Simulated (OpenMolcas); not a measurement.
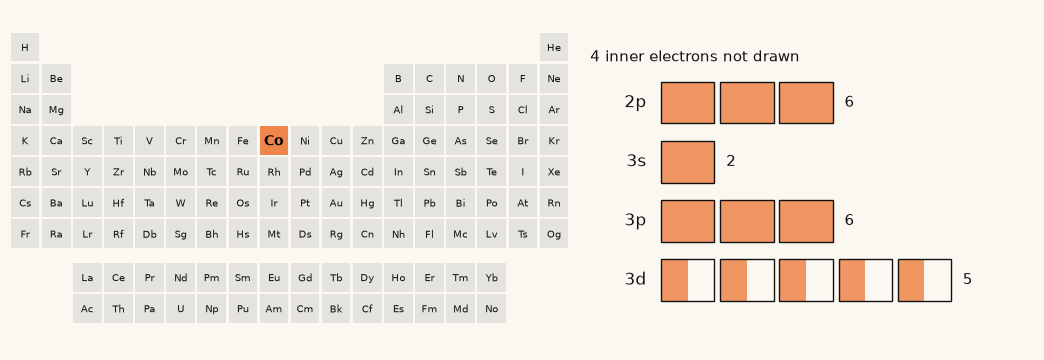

Left, the place of cobalt in the periodic table; right, the outer shells of the leading configuration of the lowest level: a box for each of the 2l + 1 orbitals, shaded by the share of the shell that is filled, with the electron count at the right.

## Run report: Co⁴⁺, multiconfigurational calculation (part 1 of 2)

- system: Co⁴⁺, among 6 point charges of −2 e at 1.54 Å, octahedron (Oh), whose field is part of the energies.
- method: state-averaged CASSCF, active space 5 electrons in the shell 3d, basis ANO-RCC-VDZP, DKH2 scalar Hamiltonian, spin-orbit coupling by RASSI with atomic mean-field integrals (OpenMolcas)

## Summary

```
                                 quantity                      value
                                  outcome                  converged
      energy of the lowest spin-free term        −1404.53947 hartree
    energy of the lowest spin-orbit level        −1404.53970 hartree
largest spread among components of a term                   0.0 cm⁻¹
                                 hardware  1 CPU thread, shared host
                                wall time                       31 s
```

## Notes

Without dynamic correlation the splittings between terms come out too large, often by 20 to 50 %. To bear in mind: point charges lack covalency, field too small at true ligand charges; small active space favours high spin, ground spin may be wrong.

## Input file
```
&GATEWAY
Coord
1

Co 0.0 0.0 0.0
Basis=ANO-RCC-VDZP
Group=XYZ
NoMove
AngMom=0.0 0.0 0.0
AMFI
XField
3 Angstrom 0
1.540000 0.000000 0.000000 -2.000000
0.000000 1.540000 0.000000 -2.000000
0.000000 0.000000 1.540000 -2.000000
&SEWARD
&RASSCF
FileOrb=start.orb
Symmetry=1
Spin=6
nActEl=5 0 0
Inactive=3 6
Ras2=5 0
CIRoot=1 1 1
SDav=1
CIMx=300
Iter=120 100
PrWF=0.3
OrbListing=Nothing
MaxOrb=0
>>> COPY $Project.JobIph JOB001
&RASSCF
FileOrb=start.orb
Symmetry=1
Spin=4
nActEl=5 0 0
Inactive=3 6
Ras2=5 0
CIRoot=24 24 1
SDav=24
CIMx=300
Iter=120 100
PrWF=0.3
OrbListing=Nothing
MaxOrb=0
>>> COPY $Project.JobIph JOB002
&RASSCF
FileOrb=start.orb
Symmetry=1
Spin=2
nActEl=5 0 0
Inactive=3 6
Ras2=5 0
CIRoot=75 75 1
SDav=75
CIMx=300
Iter=120 100
PrWF=0.3
OrbListing=Nothing
MaxOrb=0
>>> COPY $Project.JobIph JOB003
&RASSI
NrOfJobIphs=3 1 24 75
1
1 2 3 4 5 6 7 8 9 10 11 12 13 14 15 16 17 18 19 20 21 22 23 24
1 2 3 4 5 6 7 8 9 10 11 12 13 14 15 16 17 18 19 20 21 22 23 24 25 26 27
28 29 30 31 32 33 34 35 36 37 38 39 40 41 42 43 44 45 46 47 48 49 50 51
52 53 54 55 56 57 58 59 60 61 62 63 64 65 66 67 68 69 70 71 72 73 74 75
IphNames
JOB001
JOB002
JOB003
EJob
SpinOrbit
DIPRint=1.0
SOCoupling=1000.0
Subsets=2
Property=9
'ANGMOM' 1 'ANGMOM' 2 'ANGMOM' 3 'MLTPL  1' 1 'MLTPL  1' 2 'MLTPL  1' 3
'AMFI' 1 'AMFI' 2 'AMFI' 3
SOProperty=3
'ANGMOM' 1 'ANGMOM' 2 'ANGMOM' 3
```

The file start.orb holds starting orbitals from an earlier step. A driver script formed the levels outside the program, from RASSI's spin-orbit matrix and the active-space energies, averaged over the components of each term or state.

Launched with:
```bash
OMP_NUM_THREADS=1 MOLCAS_MEM=1689 MOLCAS_PROJECT=a pymolcas a.inp > a.log  # once for each step of the input, in one work folder
```

## The program's output (extracts)
```
--- SEWARD ---
Basis set label: CO.ANO-RCC...5S4P2D1F.

      Electronic valence basis set:
      ------------------
      Associated Effective Charge  27.000000 au
      Associated Actual Charge     27.000000 au
      Nuclear Model: Point charge

      Shell  nPrim  nBasis  Cartesian Spherical Contaminant
         s      21       5        X
         p      15       4        X
         d      10       2                 X
         f       6       1                 X
                  Relativistic Douglas-Kroll-Hess integrals:
                    - DKH order of Hamiltonian: 2
                    - DKH order of Properties : 0
                  Atomic mean-field integrals
--- RASSCF ---
Wave function specifications:
      -----------------------------

      Number of closed shell electrons          18
      Number of electrons in active shells       5
      Max number of holes in RAS1 space          0
      Max nr of electrons in RAS3 space          0
      Number of inactive orbitals                9
      Number of active orbitals                  5
      Number of secondary orbitals              20
      Spin quantum number                      2.5
      State symmetry                             1
Orbital specifications:
      -----------------------

      Symmetry species                           1   2
                                                ag  au
      Frozen orbitals                            0   0
      Inactive orbitals                          3   6
      Active orbitals                            5   0
      RAS1 orbitals                              0   0
      RAS2 orbitals                              5   0
      RAS3 orbitals                              0   0
      Secondary orbitals                         7  13
      Deleted orbitals                           0   0
      Number of basis functions                 15  19
      Number of CSFs                             1
      Number of root(s) required                 1
      Iter CI   SX   CI       RASSCF       Energy    max ROT     max BLB   max BLB  Level Ln srch  Step   QN
          iter iter root      energy       change     param      element    value   shift minimum  type update
 Nr of preliminary CI iterations:   1
      Total energies have been shifted. Add                -1000.00 au
        1   1    6    1  -403.81704391    0.00E+00  -2.08E-01*   6  12 2 -7.22E-01*  0.52   0.00    SX    NO
        2   1    6    1  -404.51812871   -7.01E-01*  1.87E-02    6  12 2  2.45E-01*  0.93   0.00    SX    NO
        3   1    5    1  -404.53776496   -1.96E-02* -1.01E-02    6  12 2  3.59E-02*  0.91   0.00    SX    NO
        4   1    5    1  -404.53931565   -1.55E-03*  2.34E-03    4  10 2  1.57E-02*  0.92   0.00    SX    NO
        5   1    4    1  -404.53945541   -1.40E-04* -1.01E-03    4  10 2  4.00E-03*  0.92   1.43    LS   YES
        6   1    4    1  -404.53946939   -1.40E-05*  2.01E-04    6  12 2 -1.04E-03*  0.92   1.00    QN   YES
        7   1    4    1  -404.53947002   -6.22E-07*  2.58E-05    4   7 2 -1.60E-04*  0.92   0.93    QN   YES
        8   1    4    1  -404.53947003   -1.67E-08*  7.33E-06    6   9 2 -3.90E-05   0.92   1.26    QN   YES
        9   1    2    1  -404.53947003   -1.06E-09  -9.54E-07    7  14 1  2.20E-06   0.92   1.04    QN   YES
      Convergence after  9 iterations
       10   1    2    1  -404.53947003   -9.55E-12  -9.54E-07    6   9 2  6.33E-07   0.92   1.04    QN   YES
      Natural orbitals and occupation numbers for root  1
      sym 1:   1.000000   1.000000   1.000000   1.000000   1.000000
::    RASSCF root number  1 Total energy:  -1404.53947003
--- RASSCF ---
Wave function specifications:
      -----------------------------

      Number of closed shell electrons          18
      Number of electrons in active shells       5
      Max number of holes in RAS1 space          0
      Max nr of electrons in RAS3 space          0
      Number of inactive orbitals                9
      Number of active orbitals                  5
      Number of secondary orbitals              20
      Spin quantum number                      1.5
      State symmetry                             1
Orbital specifications:
      -----------------------

      Symmetry species                           1   2
                                                ag  au
      Frozen orbitals                            0   0
      Inactive orbitals                          3   6
      Active orbitals                            5   0
      RAS1 orbitals                              0   0
      RAS2 orbitals                              5   0
      RAS3 orbitals                              0   0
      Secondary orbitals                         7  13
      Deleted orbitals                           0   0
      Number of basis functions                 15  19
      Number of CSFs                            24
      Number of root(s) required                24
      Iter CI   SX   CI       RASSCF       Energy    max ROT     max BLB   max BLB  Level Ln srch  Step   QN
          iter iter root      energy       change     param      element    value   shift minimum  type update
 Nr of preliminary CI iterations:   1
      Total energies have been shifted. Add                -1000.00 au
        1   1    3    0  -404.29458541    0.00E+00   1.03E-02    5  12 1 -2.52E-02*  0.91   0.00    SX    NO
        2   1    5    0  -404.29595746   -1.37E-03*  1.17E-03    4  10 2 -1.48E-02*  0.89   0.00    SX    NO
        3   1    4    0  -404.29605199   -9.45E-05*  6.88E-04    4  10 2 -2.66E-03*  0.89   0.00    SX    NO
        4   1    4    0  -404.29606090   -8.91E-06* -1.90E-04    4  10 2 -1.10E-03*  0.89   0.00    SX    NO
        5   1    4    0  -404.29606181   -9.14E-07*  9.01E-05    4  10 2 -3.07E-04*  0.89   1.48    LS   YES
        6   1    4    0  -404.29606192   -1.06E-07*  1.53E-05    4  10 2  7.19E-05   0.89   1.00    QN   YES
        7   1    3    0  -404.29606192   -2.95E-09  -5.22E-06    6  13 1  1.36E-05   0.89   1.03    QN   YES
      Convergence after  7 iterations
        8   1    3    0  -404.29606192   -2.00E-10  -5.22E-06    6  13 1  3.44E-06   0.89   1.03    QN   YES
      Natural orbitals and occupation numbers for root  1
      sym 1:   0.974233   1.840157   0.158803   1.015433   1.011374
      Natural orbitals and occupation numbers for root  2
      sym 1:   1.010062   1.008367   0.982204   1.846168   0.153199
      Natural orbitals and occupation numbers for root  3
      sym 1:   1.848464   0.985444   0.151078   1.006093   1.008921
::    RASSCF root number  1 Total energy:  -1404.36670778
::    RASSCF root number  2 Total energy:  -1404.36670778
::    RASSCF root number  3 Total energy:  -1404.36670778
::    RASSCF root number  4 Total energy:  -1404.35188812
::    RASSCF root number  5 Total energy:  -1404.35188812
::    RASSCF root number  6 Total energy:  -1404.35188812
::    RASSCF root number  7 Total energy:  -1404.34739337
::    RASSCF root number  8 Total energy:  -1404.34739337
::    RASSCF root number  9 Total energy:  -1404.34657291
::    RASSCF root number 10 Total energy:  -1404.30821785
::    RASSCF root number 11 Total energy:  -1404.30821785
::    RASSCF root number 12 Total energy:  -1404.30821785
::    RASSCF root number 13 Total energy:  -1404.29962217
::    RASSCF root number 14 Total energy:  -1404.29962217
::    RASSCF root number 15 Total energy:  -1404.29926104
::    RASSCF root number 16 Total energy:  -1404.29926104
::    RASSCF root number 17 Total energy:  -1404.29926104
::    RASSCF root number 18 Total energy:  -1404.21898452
::    RASSCF root number 19 Total energy:  -1404.21898452
::    RASSCF root number 20 Total energy:  -1404.21898452
::    RASSCF root number 21 Total energy:  -1404.21158985
::    RASSCF root number 22 Total energy:  -1404.20603814
::    RASSCF root number 23 Total energy:  -1404.20603814
::    RASSCF root number 24 Total energy:  -1404.20603814
--- RASSCF ---
Wave function specifications:
      -----------------------------

      Number of closed shell electrons          18
      Number of electrons in active shells       5
      Max number of holes in RAS1 space          0
      Max nr of electrons in RAS3 space          0
      Number of inactive orbitals                9
      Number of active orbitals                  5
      Number of secondary orbitals              20
      Spin quantum number                      0.5
      State symmetry                             1
Orbital specifications:
      -----------------------

      Symmetry species                           1   2
                                                ag  au
      Frozen orbitals                            0   0
      Inactive orbitals                          3   6
      Active orbitals                            5   0
      RAS1 orbitals                              0   0
      RAS2 orbitals                              5   0
      RAS3 orbitals                              0   0
      Secondary orbitals                         7  13
      Deleted orbitals                           0   0
      Number of basis functions                 15  19
      Number of CSFs                            75
      Number of root(s) required                75
      Iter CI   SX   CI       RASSCF       Energy    max ROT     max BLB   max BLB  Level Ln srch  Step   QN
          iter iter root      energy       change     param      element    value   shift minimum  type update
 Nr of preliminary CI iterations:   1
      Total energies have been shifted. Add                -1000.00 au
        1   1    3    0  -404.15090934    0.00E+00   4.62E-03    4  11 1 -1.13E-02*  0.88   0.00    SX    NO
        2   1    5    0  -404.15141210   -5.03E-04* -6.95E-04    5  10 2 -9.17E-03*  0.87   0.00    SX    NO
        3   1    4    0  -404.15144658   -3.45E-05* -3.02E-04    5  10 2 -1.53E-03*  0.87   0.00    SX    NO
        4   1    4    0  -404.15144974   -3.17E-06*  7.80E-05    5  10 2 -6.68E-04*  0.87   0.00    SX    NO
        5   1    4    0  -404.15145006   -3.17E-07*  3.62E-05    5  10 2 -1.79E-04*  0.87   1.46    LS   YES
        6   1    4    0  -404.15145009   -3.55E-08*  7.48E-06    5  10 2  4.74E-05   0.87   1.00    QN   YES
        7   1    3    0  -404.15145010   -1.20E-09   1.77E-06    6  13 1  5.13E-06   0.87   0.95    QN   YES
      Convergence after  7 iterations
        8   1    3    0  -404.15145010   -5.66E-11   1.77E-06    6  13 1  1.43E-06   0.87   0.95    QN   YES
      Natural orbitals and occupation numbers for root  1
      sym 1:   0.276587   1.079270   0.148571   1.750166   1.745406
      Natural orbitals and occupation numbers for root  2
      sym 1:   0.235841   1.788116   0.161870   1.038379   1.775794
      Natural orbitals and occupation numbers for root  3
      sym 1:   1.767850   0.159644   0.243501   1.782130   1.046875
::    RASSCF root number  1 Total energy:  -1404.29538249
::    RASSCF root number  2 Total energy:  -1404.29538249
::    RASSCF root number  3 Total energy:  -1404.29538249
::    RASSCF root number  4 Total energy:  -1404.28234424
::    RASSCF root number  5 Total energy:  -1404.27926219
::    RASSCF root number  6 Total energy:  -1404.27926219
::    RASSCF root number  7 Total energy:  -1404.27926219
::    RASSCF root number  8 Total energy:  -1404.27603121
::    RASSCF root number  9 Total energy:  -1404.27603121
::    RASSCF root number 10 Total energy:  -1404.27603121
::    RASSCF root number 11 Total energy:  -1404.27121791
::    RASSCF root number 12 Total energy:  -1404.27121791
::    RASSCF root number 13 Total energy:  -1404.26517702
::    RASSCF root number 14 Total energy:  -1404.24749117
::    RASSCF root number 15 Total energy:  -1404.24749117
::    RASSCF root number 16 Total energy:  -1404.24749117
::    RASSCF root number 17 Total energy:  -1404.24102949
::    RASSCF root number 18 Total energy:  -1404.24102949
::    RASSCF root number 19 Total energy:  -1404.22990835
::    RASSCF root number 20 Total energy:  -1404.22990835
::    RASSCF root number 21 Total energy:  -1404.22990835
::    RASSCF root number 22 Total energy:  -1404.21675528
::    RASSCF root number 23 Total energy:  -1404.21675528
::    RASSCF root number 24 Total energy:  -1404.21675528
::    RASSCF root number 25 Total energy:  -1404.21184342
::    RASSCF root number 26 Total energy:  -1404.20723774
::    RASSCF root number 27 Total energy:  -1404.20723774
::    RASSCF root number 28 Total energy:  -1404.20723774
::    RASSCF root number 29 Total energy:  -1404.20256871
::    RASSCF root number 30 Total energy:  -1404.20256871
```

(Continued in part 2.)
